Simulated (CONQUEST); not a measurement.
## Energy of CuI along an even scaling of the cell

System: CuI (P-3m1, 8 atoms in the cell).
Method: Kohn-Sham DFT of a periodic cell, PBEsol, PseudoDojo NC PBEsol, no spin polarisation (CONQUEST 1.3).

The 7 runs differ only in the geometry, by an even scaling of the cell at fixed fractional positions. The structure derives from a Materials Project entry.

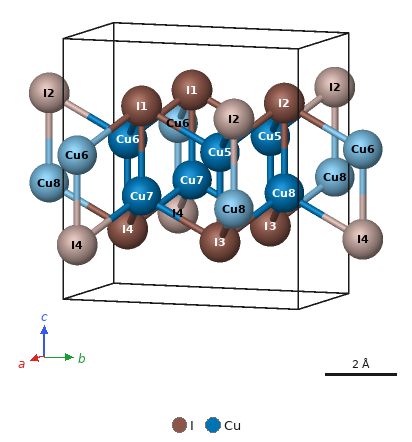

Figure 1. The structure of run 4 (ball-and-stick view of the cell of the calculation, seen slightly off an axis; neighbours outside the cell are drawn fainter; atoms are numbered from 1 in the order of the input). An atom can appear more than once, as a periodic image.

## Input of run 4
```
IO.Title CuI
IO.Coordinates coords.dat
IO.FractionalAtomicCoords T
IO.Iprint 2
IO.Iprint_init 1
General.NumberOfSpecies 2
General.PseudopotentialType hamann
AtomMove.TypeOfRun static
AtomMove.FullStress T
Grid.PointsAlongX 48
Grid.PointsAlongY 80
Grid.PointsAlongZ 80
DM.SolutionMethod diagon
Diag.MPMesh T
Diag.GammaCentred T
Diag.MPMeshX 7
Diag.MPMeshY 4
Diag.MPMeshZ 4
Diag.kT 0.00183747
minE.SCTolerance 1e-6
SC.MaxIters 100
IO.AtomChargeOutput T
%block ChemicalSpeciesLabel
1 126.900 I
2 63.550 Cu
%endblock
```

Command:
```bash
OMP_NUM_THREADS=1 Conquest
```

Lattice vectors (Å) and fractional positions of run 4:
```
   4.128618    0.000000    0.000000
   0.000000    7.150976    0.000000
   0.000000    0.000000    7.478106
I   0.000000  0.333333  0.754748
I   0.500000  0.833333  0.754748
I   0.000000  0.666667  0.245252
I   0.500000  0.166667  0.245252
Cu  0.000000  0.666667  0.589952
Cu  0.500000  0.166667  0.589952
Cu  0.000000  0.333333  0.410048
Cu  0.500000  0.833333  0.410048
```

Run 3 has the same physical settings and fractional positions; its lattice vectors (Å) are:
```
   4.100908    0.000000    0.000000
   0.000000    7.102981    0.000000
   0.000000    0.000000    7.427916
```

## Results, with one run withheld

```csv
run,volume per atom (Å³),"free energy per atom, from the lowest run given (meV)",pressure (GPa),gap on the mesh (eV)
1,25.942,11.19,2.89,2.12
2,26.494,3.75,1.52,2.09
3,27.046,?,?,?
4,27.598,0.00,−0.36,2.01
5,28.150,2.87,−1.32,1.98
6,28.702,8.56,−2.01,1.95
7,29.253,16.53,−2.62,1.92
```

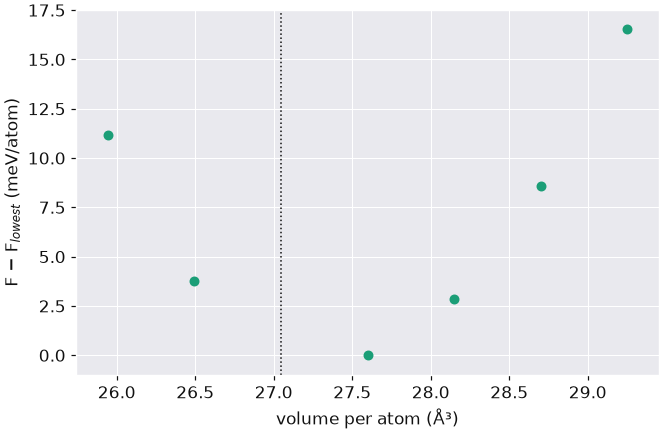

Figure 2. Free energy per atom of the runs given; the dotted line marks run 3.

What should run 3 give?

A cubic polynomial in V^(−2/3) (the Birch–Murnaghan form), fitted to the 6 runs given, misses them by at most 0.04 meV per atom. With x = V^(−2/3) − 0.10937 Å⁻², it reads F = 0.13872 − 1171.8 x + 7.2602e+05 x² + 2.6936e+06 x³ (meV per atom). At run 3 it gives 0.15 meV per atom, and the run itself gives 0.22. The slope of the fit gives a pressure −dF/dV of 0.52 GPa there, and the run prints 0.52 GPa. The fit has its minimum at 27.345 Å³ per atom, where V d²F/dV² gives 46.3 GPa. Cell shape and fractional positions are held, so this is the stiffness under even scaling; the relaxed bulk modulus wasn't computed and can be far lower in a crystal of layers, chains or molecules like this one. The gap on the mesh goes, without turning, from 2.12 eV in run 1 to 1.92 eV in run 7; run 3 has 2.05 eV. These are gaps of this functional on this mesh, which can miss the band edges; they aren't the measured gap.

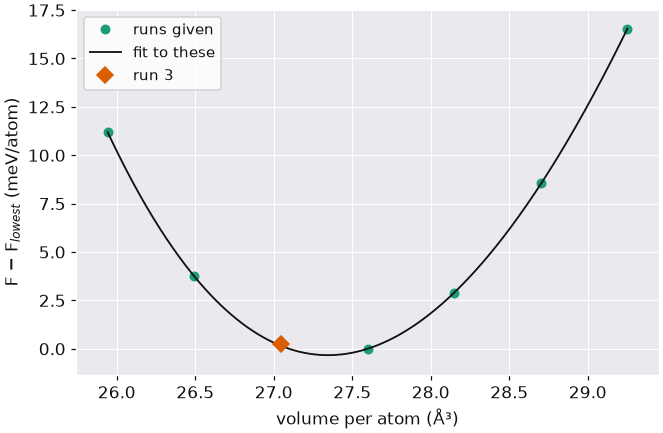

Figure 3. The fit and the withheld run.

## Some lines of the output (run 3)
```
[...]
      Using Fermi-Dirac smearing
          DFT Total Energy                 :      -809.380139373854718 Ha
          DFT Total Energy                 :      -809.418418444315193 Ha
          DFT Total Energy                 :      -809.579237441219220 Ha
          DFT Total Energy                 :      -809.585690163600475 Ha
          DFT Total Energy                 :      -809.589138035952146 Ha
          DFT Total Energy                 :      -809.589266816414238 Ha
          DFT Total Energy                 :      -809.589268865553436 Ha
          DFT Total Energy                 :      -809.589269133621883 Ha
      |* DFT total energy        =      -809.589269133621883 Ha
    force: Average pressure:      0.52184618 GPa
```

Notes: With a small basis of atomic orbitals these values can differ much from converged plane-wave results.

Run times: 7 timed runs behind this (PBEsol equation of state) took 80 to 89 s of wall time each (median 86 s), on one thread of Intel Xeon Platinum 8488C (Sapphire Rapids). The hosts were shared, so the times are rough.
